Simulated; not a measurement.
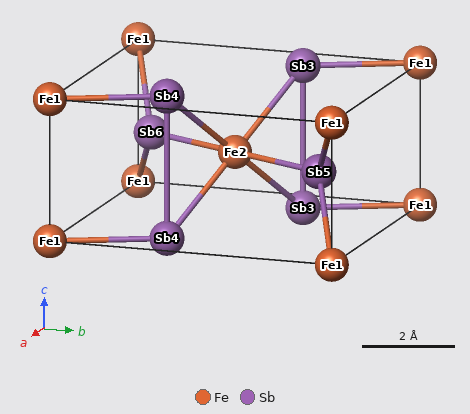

*The input geometry (ball-and-stick view of the cell of the calculation, seen slightly off an axis; atoms are numbered from 1 in the order of the input). An atom can appear more than once, as a periodic image.*

Near neighbours in the periodic cell (some may lie outside the picture): Fe has 6 Sb at 2.57 to 2.59 Å; Sb has 3 Fe at 2.57 to 2.59 Å and 3 Sb at 2.88 to 3.19 Å.

FeSb₂: single-point calculation

FeSb₂ (Pnnm, 6 atoms in the cell), computed with DFT LDA, scalar-relativistic, plane waves, PAW, spin-polarised.

The structure derives from an entry of the Crystallography Open Database. Figures and captions count atoms from 1; the log counts them from 0 in places.

Output:
```
Engine: dft, aarch64-unknown-linux-gnu
Pseudopotentials: kind: paw
Pseudopotential: Fe, paw, valence charge 16, recommended cutoff 420 eV (normal), Fe.paw
Pseudopotential: Sb, paw, valence charge 15, recommended cutoff 420 eV (normal), Sb.paw
Functional definition: SPW92
  exchange = slater_x
  correlation = pw_c
Crystal: 6 atoms, lattice volume = 121.319 Å³
Basis set: ecut = 420 eV, 2381 PW (Γ)
Bands: 56, of which v1, the nominal top of the filled ones, is band 46 counted from 1 (45 counted from 0)
Symmetry: 8 space group operations
Space group: Pnnm (ITA 58), of the structure as read, at distance tolerance 5.0e-5 Å
k-points: 96 of 360
Non-local potential: Fe, projectors of the file, l = 0: 3, l = 1: 2, l = 2: 3, l = 3: 1
Non-local potential: Sb, projectors of the file, l = 0: 2, l = 1: 2, l = 2: 2, l = 3: 2
PAW form: soft (Blöchl's): semilocal exchange-correlation on the pseudo side does not see the compensation charge
PAW frozen core: Fe, regenerated for the run's functional, and the local potential with it (the file was generated under x = pbe(κ = 0.804, μ = 0.2195149727645171), c = pbe(β = 0.06672455060314922))
PAW frozen core: Sb, regenerated for the run's functional, and the local potential with it (the file was generated under x = pbe(κ = 0.804, μ = 0.2195149727645171), c = pbe(β = 0.06672455060314922))
PAW one-centre angular grid: Fe, 590 points (default); XC on 64 Gauss nodes
PAW one-centre angular grid: Sb, 590 points (default); XC on 64 Gauss nodes
Initial density: superposition of atomic densities (chi_scale 0.1, normalization cell, long waves kept (reshape's long-wave potential 0.00 eV rms))
Initial wavefunctions: pseudopotential atomic-orbital guess
Functional: x = slater, c = lda
SCF iter   1: F=—  HF=-34195.512372 eV  |F-HF|=—  |Δ(HF+E_count)|=         —  Δρ=1.34e-1 (↑1.34e-1 ↓1.34e-1)  dr2=1.20e2  dr2_m=0.00e0  M=0.000 μB ∫|m|=0.000 μB  β_m=0.30  ethr=3.10e-3  ⟨swp⟩=6.5  Hψ=20313  notcnv=0  defer=18
preconditioner: auto → Kerker (q_TF=auto, 2.605 Å⁻¹)  [metal: Δε(μ)=0.025 eV  Ē_g=19.374 eV  σ=0.050 eV  W_gap=0.27  n_scr=38 (ndim 8)  ℏωp=29.4 eV  f_vac=0.000  D(μ)=3.66/eV (n_scr^D=26)]
spin=Collinear: Kerker preconditioning applied to the charge; magnetization (m = ρ↑ − ρ↓) channel mixes plain (no charge-response kernel on spin).
SCF iter   2: F=—  HF=-34189.552426 eV  |F-HF|=—  |Δ(HF+E_count)|=    5.96e0  Δρ=1.12e-1 (↑1.12e-1 ↓1.12e-1)  dr2=3.98e1  dr2_m=0.00e0  M=0.000 μB ∫|m|=0.000 μB  β_m=0.24  ethr=3.10e-3  ⟨swp⟩=4.0  Hψ=13381  notcnv=0  defer=251
preconditioner: auto → Resta (q_TF=auto, 2.605 Å⁻¹)  ε∞=3.1  [insulator: Δε(μ)=0.355 eV  Ē_g=20.122 eV  σ=0.050 eV  W_gap=1.00  n_scr=38 (ndim 8)  ℏωp=29.4 eV  f_vac=0.000  D(μ)=0.00/eV (n_scr^D=0)  ε∞_Penn≈3.1]
spin=Collinear: Resta preconditioning applied to the charge; magnetization (m = ρ↑ − ρ↓) channel mixes plain (no charge-response kernel on spin).
SCF iter   3: F=—  HF=-34184.893484 eV  |F-HF|=—  |Δ(HF+E_count)|=    4.66e0  Δρ=3.05e-2 (↑3.05e-2 ↓3.05e-2)  dr2=3.02e0  dr2_m=0.00e0  M=0.000 μB ∫|m|=0.000 μB  β_m=0.20  ethr=3.10e-3  ⟨swp⟩=3.2  Hψ=12032  notcnv=0  defer=249
SCF iter   4: F=—  HF=-34184.092137 eV  |F-HF|=—  |Δ(HF+E_count)|=   8.01e-1  Δρ=1.33e-2 (↑1.33e-2 ↓1.33e-2)  dr2=1.25e0  dr2_m=0.00e0  M=0.000 μB ∫|m|=0.000 μB  β_m=0.42  ethr=3.10e-3  ⟨swp⟩=2.1  Hψ=7668  notcnv=0  defer=254
SCF iter   5: F=—  HF=-34178.039193 eV  |F-HF|=—  |Δ(HF+E_count)|=    6.05e0  Δρ=1.36e-1 (↑1.14e-1 ↓1.36e-1)  dr2=2.25e0  dr2_m=1.65e1  M=7.253 μB ∫|m|=7.253 μB  ethr=1.35e-3  ⟨swp⟩=3.1  Hψ=11828  notcnv=0  defer=254
Mixer restart at iter 5: flushing history
SCF iter   6: F=—  HF=-34183.199220 eV  |F-HF|=—  |Δ(HF+E_count)|=         —  Δρ=4.42e-2 (↑4.42e-2 ↓2.89e-2)  dr2=1.10e0  dr2_m=1.00e0  M=3.210 μB ∫|m|=3.920 μB  β_m=0.42  ethr=1.35e-3  ⟨swp⟩=4.3  Hψ=20267  notcnv=0  defer=423
SCF iter   7: F=—  HF=-34183.391831 eV  |F-HF|=—  |Δ(HF+E_count)|=   1.93e-1  Δρ=4.84e-2 (↑2.13e-2 ↓4.84e-2)  dr2=1.69e0  dr2_m=1.08e0  M=2.500 μB ∫|m|=3.374 μB  β_m=0.61  ethr=1.20e-3  ⟨swp⟩=2.1  Hψ=14404  notcnv=0  defer=434
SCF iter   8: F=—  HF=-34185.021205 eV  |F-HF|=—  |Δ(HF+E_count)|=    1.63e0  Δρ=7.52e-2 (↑7.52e-2 ↓4.77e-2)  dr2=1.85e1  dr2_m=2.90e-1  M=2.482 μB ∫|m|=3.542 μB  β_m=0.07  ethr=1.20e-3  ⟨swp⟩=3.2  Hψ=23209  notcnv=0  defer=484  recentre
SCF iter   9: F=—  HF=-34183.364512 eV  |F-HF|=—  |Δ(HF+E_count)|=    1.66e0  Δρ=2.59e-2 (↑2.59e-2 ↓2.42e-2)  dr2=7.14e-2  dr2_m=6.33e-1  M=2.485 μB ∫|m|=3.412 μB  β_m=0.30  ethr=1.20e-3  ⟨swp⟩=3.0  Hψ=24016  notcnv=0  defer=499
SCF iter  10: F=—  HF=-34183.648803 eV  |F-HF|=—  |Δ(HF+E_count)|=   2.84e-1  Δρ=1.46e-2 (↑3.80e-3 ↓1.46e-2)  dr2=1.66e-1  dr2_m=8.85e-2  M=1.772 μB ∫|m|=2.688 μB  β_m=0.30  ethr=7.76e-5  ⟨swp⟩=2.3  Hψ=20659  notcnv=0  defer=483
SCF iter  11: F=—  HF=-34183.651278 eV  |F-HF|=—  |Δ(HF+E_count)|=   2.48e-3  Δρ=5.12e-3 (↑4.48e-3 ↓5.12e-3)  dr2=3.33e-3  dr2_m=2.30e-2  M=1.663 μB ∫|m|=2.494 μB  β_m=0.65  ethr=7.76e-5  ⟨swp⟩=2.0  Hψ=13275  notcnv=0  defer=469
SCF iter  12: F=—  HF=-34183.675208 eV  |F-HF|=—  |Δ(HF+E_count)|=   2.39e-2  Δρ=1.05e-2 (↑4.64e-3 ↓1.05e-2)  dr2=9.23e-2  dr2_m=4.73e-2  M=1.227 μB ∫|m|=1.972 μB  β_m=0.65  ethr=3.62e-6  ⟨swp⟩=2.3  Hψ=20279  notcnv=0  defer=466
SCF iter  13: F=—  HF=-34183.701600 eV  |F-HF|=—  |Δ(HF+E_count)|=   2.64e-2  Δρ=7.17e-3 (↑4.47e-3 ↓7.17e-3)  dr2=2.14e-2  dr2_m=3.20e-2  M=0.668 μB ∫|m|=1.145 μB  β_m=0.12  ethr=3.62e-6  ⟨swp⟩=2.7  Hψ=22305  notcnv=0  defer=462
SCF iter  14: F=—  HF=-34183.729426 eV  |F-HF|=—  |Δ(HF+E_count)|=   2.78e-2  Δρ=6.97e-3 (↑6.97e-3 ↓6.87e-3)  dr2=1.24e-2  dr2_m=4.47e-2  M=0.179 μB ∫|m|=0.510 μB  β_m=0.27  ethr=3.62e-6  ⟨swp⟩=2.1  Hψ=22042  notcnv=0  defer=456
SCF iter  15: F=-34183.570861 eV  HF=-34183.777484 eV  |F-HF|=2.07e-1  |Δ(HF+E_count)|=   4.81e-2  Δρ=1.73e-2 (↑1.22e-2 ↓1.73e-2)  dr2=2.52e-1  dr2_m=3.19e-2  M=-0.977 μB ∫|m|=1.347 μB  β_m=0.75  ethr=3.62e-6  ⟨swp⟩=3.6  Hψ=24755  notcnv=0  defer=464  recentre
SCF iter  16: F=-34183.598014 eV  HF=-34183.749304 eV  |F-HF|=1.51e-1  |Δ(HF+E_count)|=   2.82e-2  Δρ=1.24e-2 (↑6.71e-3 ↓1.24e-2)  dr2=1.73e-1  dr2_m=1.44e-2  M=-0.529 μB ∫|m|=0.803 μB  β_m=0.86  ethr=3.62e-6  ⟨swp⟩=2.0  Hψ=22109  notcnv=0  defer=458
SCF iter  17: F=-34183.740953 eV  HF=-34183.748331 eV  |F-HF|=7.38e-3  |Δ(HF+E_count)|=   9.73e-4  Δρ=5.59e-3 (↑3.59e-3 ↓5.59e-3)  dr2=1.11e-2  dr2_m=1.45e-2  M=-0.061 μB ∫|m|=0.203 μB  β_m=0.48  ethr=3.62e-6  ⟨swp⟩=2.5  Hψ=20842  notcnv=0  defer=454
SCF iter  18: F=-34183.729108 eV  HF=-34183.732270 eV  |F-HF|=3.16e-3  |Δ(HF+E_count)|=   1.61e-2  Δρ=7.88e-3 (↑7.88e-3 ↓5.24e-3)  dr2=1.23e-2  dr2_m=4.50e-2  M=0.162 μB ∫|m|=0.449 μB  β_m=0.51  ethr=3.62e-6  ⟨swp⟩=2.9  Hψ=22060  notcnv=0  defer=456
Mixer restart at iter 18: flushing history
SCF iter  19: F=—  HF=-34183.755321 eV  |F-HF|=—  |Δ(HF+E_count)|=         —  Δρ=5.64e-3 (↑5.64e-3 ↓4.19e-3)  dr2=2.08e-2  dr2_m=9.99e-3  M=0.018 μB ∫|m|=0.142 μB  β_m=0.51  ethr=3.62e-6  ⟨swp⟩=2.0  Hψ=21595  notcnv=0  defer=452
SCF iter  20: F=—  HF=-34183.750641 eV  |F-HF|=—  |Δ(HF+E_count)|=   4.68e-3  Δρ=4.35e-3 (↑1.45e-3 ↓4.35e-3)  dr2=3.70e-2  dr2_m=3.05e-3  M=0.031 μB ∫|m|=0.118 μB  β_m=0.55  ethr=3.62e-6  ⟨swp⟩=2.0  Hψ=20988  notcnv=0  defer=454
SCF iter  21: F=—  HF=-34183.768995 eV  |F-HF|=—  |Δ(HF+E_count)|=   1.84e-2  Δρ=8.98e-3 (↑8.98e-3 ↓6.04e-3)  dr2=2.79e-1  dr2_m=2.53e-3  M=0.012 μB ∫|m|=0.086 μB  β_m=0.37  ethr=3.62e-6  ⟨swp⟩=3.0  Hψ=22022  notcnv=0  defer=454  recentre
SCF iter  22: F=—  HF=-34183.748234 eV  |F-HF|=—  |Δ(HF+E_count)|=   2.08e-2  Δρ=1.69e-3 (↑5.34e-4 ↓1.69e-3)  dr2=1.96e-3  dr2_m=1.28e-3  M=0.021 μB ∫|m|=0.084 μB  β_m=0.46  ethr=3.62e-6  ⟨swp⟩=2.4  Hψ=21851  notcnv=0  defer=459
SCF iter  23: F=—  HF=-34183.748488 eV  |F-HF|=—  |Δ(HF+E_count)|=   2.54e-4  Δρ=5.73e-4 (↑3.11e-4 ↓5.73e-4)  dr2=9.55e-5  dr2_m=2.05e-4  M=0.009 μB ∫|m|=0.038 μB  β_m=0.69  ethr=2.13e-6  ⟨swp⟩=1.5  Hψ=12042  notcnv=0  defer=459
Mixer restart at iter 23: flushing history
SCF iter  24: F=—  HF=-34183.748572 eV  |F-HF|=—  |Δ(HF+E_count)|=         —  Δρ=3.85e-5 (↑3.85e-5 ↓3.85e-5)  dr2=4.39e-6  dr2_m=0.00e0  M=0.000 μB ∫|m|=0.000 μB  β_m=0.69  ethr=1.04e-7  ⟨swp⟩=4.4  Hψ=13828  notcnv=0  defer=215
SCF iter  25: F=—  HF=-34183.748578 eV  |F-HF|=—  |Δ(HF+E_count)|=   6.31e-6  Δρ=1.38e-4 (↑1.38e-4 ↓1.38e-4)  dr2=9.52e-5  dr2_m=0.00e0  M=0.000 μB ∫|m|=0.000 μB  β_m=0.69  ethr=4.77e-9  ⟨swp⟩=2.0  Hψ=10671  notcnv=0  defer=216
SCF iter  26: F=—  HF=-34183.748571 eV  |F-HF|=—  |Δ(HF+E_count)|=   6.91e-6  Δρ=1.78e-5 (↑1.78e-5 ↓1.78e-5)  dr2=1.41e-6  dr2_m=0.00e0  M=0.000 μB ∫|m|=0.000 μB  β_m=0.62  ethr=4.77e-9  ⟨swp⟩=2.0  Hψ=9568  notcnv=0  defer=216
SCF iter  27: F=-34183.748571 eV  HF=-34183.748571 eV  |F-HF|=1.31e-8  |Δ(HF+E_count)|=   1.15e-7  Δρ=2.81e-6 (↑2.81e-6 ↓2.81e-6)  dr2=2.56e-8  dr2_m=0.00e0  M=0.000 μB ∫|m|=0.000 μB  ethr=1.09e-10  ⟨swp⟩=9.3  Hψ=22538  notcnv=0
SCF 1 converged in 27 iterations: F = -34183.748571 eV  dr2 = 2.56e-8
  greatest PAW one-centre occupation: 1.002 electrons in one spin orbital (limit 2), on the Fe atom at site 1 (counted from 0), in its partial waves of l = 1
```

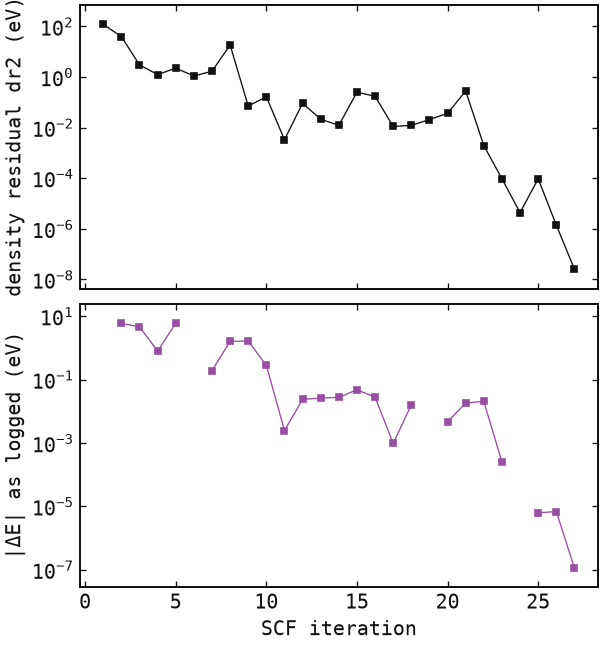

*Convergence of the self-consistent field: density residual dr2 and size of the energy change against the SCF iteration.*

The residual falls unevenly and jumps up by a factor of two or more 6 times on the way down.

```
at 2 of the mixer's solves, the last at iteration 15, it left a direction of its history that read negative out of its fit and stepped the other way along it
SCF converged after 27 iterations
Magnetization: 0.0000 μB (46.0000 up, 46.0000 down)
Absolute magnetization: 0.0000 μB (∫|ρ↑−ρ↓|)
Spin contamination: 0.0000 ħ² per cell (⟨S²⟩ above its minimum at these occupations)
Per-site moments (μB) at R_I (Å): [(0.0, 1.0599421150946684), (0.0, 1.0599421150946684), (0.0, 1.0599421150946684), (0.0, 1.0599421150946684), (0.0, 1.0599421150946684), (0.0, 1.0599421150946684)]
Free energy (F): -34183.748571 eV
Harris-Foulkes:  -34183.748571 eV  (|F-HF|=1.31e-8)
Internal energy: -34183.747197 eV  (E = F + TS)
E sigma→0 (E₀):  -34183.747884 eV
Entropy (-TS):   -0.001374 eV (-0.229 meV/atom)
Fermi energy:    13.149636 eV
--- Per-component energies (eV) ---
  E_band       = -1029.093899
  E_kinetic    = 1548.288978
  E_local      = -11030.455745  (includes V_loc(G=0)·N_el)
  E_nonlocal   = 1913.284921
  E_hartree    = 4912.954788
  E_xc         = -789.545439
  E_vxc        = -697.701134  (∫ρ·V_xc dr)
  E_paw        = -20323.125498  (= ΣΔE_a)
  E_vpaw       = -2588.413731  (= ΣTr[D̂ρ^β])
  E_aug_tail   = 0.001615  (compensation charges beyond the density's cutoff)
  E_ewald      = -10418.189181
  E_core_change = 3.038365  (= ΣΔE_core)
  E_smearing   = -0.001374  (= −TS)
  E_closure    = -0.000000  (closes the sum)
  Σ components = -34183.748571   (vs F -34183.748571, Δ=0.00e0)
--- Forces (eV/Å), atoms counted from 1 ---
  atom   1  Fe     0.00000000     0.00000000     0.00000000
  atom   2  Fe     0.00000000     0.00000000    -0.00000000
  atom   3  Sb     0.31943697     0.15919033    -0.00000000
  atom   4  Sb    -0.31943697    -0.15919033     0.00000000
  atom   5  Sb     0.31943697    -0.15919033    -0.00000000
  atom   6  Sb    -0.31943697     0.15919033     0.00000000
  max |Σ_I F_I| component: 5.55e-17 eV/Å
--- Stress (GPa, compression-positive) ---
       -7.394099       0.000000      -0.000000
        0.000000      -7.371475      -0.000000
       -0.000000      -0.000000      -7.868253
  P = ⅓ Tr σ = -7.5446 GPa (-75.446 kbar)
--- Band table (eV; the first three rows and the last of 192) ---
  k-point 0 ↑: bands = ["-72.4025", "-72.4025", "-39.0713", "-39.0711", "-38.9546", "-38.9545", "-38.6452", "-38.6452", "-15.5399", "-15.5310", "-15.4521", "-15.4495", "-15.4341", "-15.4142", "-15.3848", "-15.3719", "-15.3648", "-15.3563", "-15.3555", "-15.3424", "-15.3411", "-15.3406", "-15.3299", "-15.3232", "-15.3083", "-15.2860", "-15.2776", "-15.2586", "0.6050", "3.2322", "3.6311", "4.0606", "7.4153", "8.4876", "9.6348", "10.3081", "10.3572", "11.1308", "11.7892", "12.0731", "12.0844", "12.1224", "12.6201", "12.8615", "12.8964", "12.9669", "14.2490", "15.2492", "17.0434", "17.3172", "17.5690", "17.9549", "19.0415", "19.0536", "19.3634", "20.3532"]
  k-point 1 ↑: bands = ["-72.4024", "-72.4024", "-39.0729", "-39.0728", "-38.9544", "-38.9544", "-38.6450", "-38.6450", "-15.5305", "-15.5221", "-15.4399", "-15.4380", "-15.4374", "-15.4191", "-15.3876", "-15.3757", "-15.3610", "-15.3543", "-15.3528", "-15.3462", "-15.3442", "-15.3419", "-15.3332", "-15.3281", "-15.3072", "-15.2859", "-15.2764", "-15.2587", "0.7516", "3.3551", "3.7583", "4.1792", "7.5770", "8.6116", "9.6898", "10.4159", "10.4257", "11.1891", "11.6608", "12.0640", "12.0703", "12.1142", "12.6057", "12.7644", "12.8394", "12.9479", "14.0655", "14.4711", "16.5768", "16.8712", "17.6287", "17.7135", "17.9700", "17.9801", "19.2565", "20.5113"]
  k-point 2 ↑: bands = ["-72.4022", "-72.4021", "-39.0774", "-39.0773", "-38.9540", "-38.9540", "-38.6447", "-38.6447", "-15.5075", "-15.5007", "-15.4477", "-15.4318", "-15.4080", "-15.4060", "-15.3947", "-15.3853", "-15.3555", "-15.3539", "-15.3517", "-15.3498", "-15.3476", "-15.3422", "-15.3403", "-15.3381", "-15.3041", "-15.2858", "-15.2736", "-15.2590", "1.1878", "3.7038", "4.1332", "4.5262", "8.0522", "8.9581", "9.8085", "10.5560", "10.7224", "10.8344", "11.3552", "11.9290", "11.9503", "12.0358", "12.5265", "12.5550", "12.6728", "12.8396", "13.2737", "14.3310", "14.8817", "15.6274", "16.0048", "17.4204", "17.5845", "18.0165", "18.9098", "19.6625"]
  k-point 95 ↓: bands = ["-72.4015", "-72.4015", "-39.0889", "-39.0889", "-38.9529", "-38.9529", "-38.6437", "-38.6437", "-15.4701", "-15.4701", "-15.4547", "-15.4547", "-15.4159", "-15.4159", "-15.3817", "-15.3817", "-15.3724", "-15.3724", "-15.3413", "-15.3413", "-15.3220", "-15.3220", "-15.3004", "-15.3004", "-15.2888", "-15.2888", "-15.2684", "-15.2684", "4.2265", "4.2265", "5.5648", "5.5648", "7.9978", "7.9978", "8.1694", "8.1694", "11.0411", "11.0411", "11.1814", "11.1814", "12.1787", "12.1787", "12.3690", "12.3690", "13.2630", "13.2630", "13.3169", "13.3169", "15.2665", "15.2665", "16.0093", "16.0093", "16.4520", "16.4520", "18.6080", "18.6080"]
--- Löwdin populations: 6 sites ---
  site symbol       q [e]    m [muB]
     0     Fe     15.8298     0.0000
     1     Fe     15.8298     0.0000
     2     Sb     14.9526     0.0000
     3     Sb     14.9526     0.0000
     4     Sb     14.9526     0.0000
     5     Sb     14.9526     0.0000
  spilling = 0.005760 (of n_electrons = 92.000000)
--- Bader charges: 6 sites ---
  site symbol  charge [e]  shift [e]    m [muB]
     0     Fe     -0.1107     0.0029     0.0000
     1     Fe     -0.1107     0.0029     0.0000
     2     Sb      0.0554     0.0014     0.0000
     3     Sb      0.0553     0.0014     0.0000
     4     Sb      0.0553     0.0014     0.0000
     5     Sb      0.0554     0.0014     0.0000
  estimated error of the sums over rays = 4.4e-4 e
```

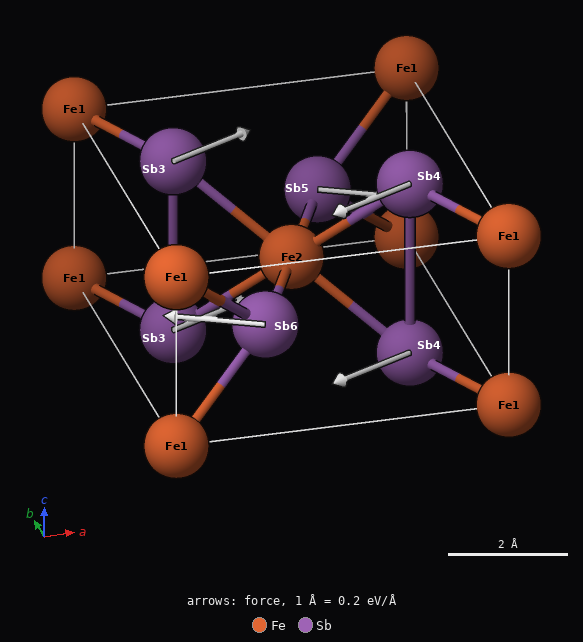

*Forces on the atoms as white arrows (ball-and-stick view of the cell of the calculation, seen at an oblique angle; atoms are numbered from 1 in the order of the input).*

The largest act on all 4 Sb atoms (0.36 eV/Å). The geometry is not a stationary point of this energy.

This output came from the following input.

The input:
```yaml
crystal:
  lattice:
    - [5.823, 0.0, 0.0]
    - [0.0, 6.523, 0.0]
    - [0.0, 0.0, 3.194]
  atoms:
    - { symbol: Fe, position: [0.0, 0.0, 0.0] }
    - { symbol: Fe, position: [0.5, 0.5, 0.5] }
    - { symbol: Sb, position: [0.1882, 0.6437, 0.0] }
    - { symbol: Sb, position: [0.8118, 0.3563, 0.0] }
    - { symbol: Sb, position: [0.6882, 0.8563, 0.5] }
    - { symbol: Sb, position: [0.3118, 0.1437, 0.5] }
magnetization:
  spin_polarized: true
basis:
  ecutwfc: 420
  fft_grid_basis: typed
kpoints:
  mp_grid: { grid: [6, 6, 10] }
hamiltonian:
  xc: lda
  pseudopotentials: { kind: paw }
scf:
  occupations: { method: gaussian, width: 0.05 }
output:
  forces: true
  stress: true
  eigenvalues: true
  bader: true
  write_density: true
  volumetric_format: npy
  populations: true
```

Command:
```bash
dft run input.yaml --threads 2 --pin off --max-ram 4096MiB --backend cpu --events-out ev --progress --plain --runs-dir out
```

Key numbers:

```csv
quantity,value
outcome,converged
space group (tolerance 0.01 Å),Pnnm (58)
electrons treated,92
free energy,−34183.7486 eV
Fermi energy,13.150 eV
gap on the k-point mesh,none (metallic)
net moment of the cell,0.00 μB
integrated absolute moment,0.00 μB
pressure,−7.54 GPa
largest force (length of the vector),0.357 eV/Å
hardware,"2 threads of Arm Neoverse N1, 98 GiB of memory available, shared host"
wall time,5.9 min (CPU time 11 min)
peak memory,1.4 GiB
```

Remarks:

The program warns: spin is on but no starting moments are given. The cell is under a tension of 7.5 GPa at this level, so it is not at its equilibrium volume.
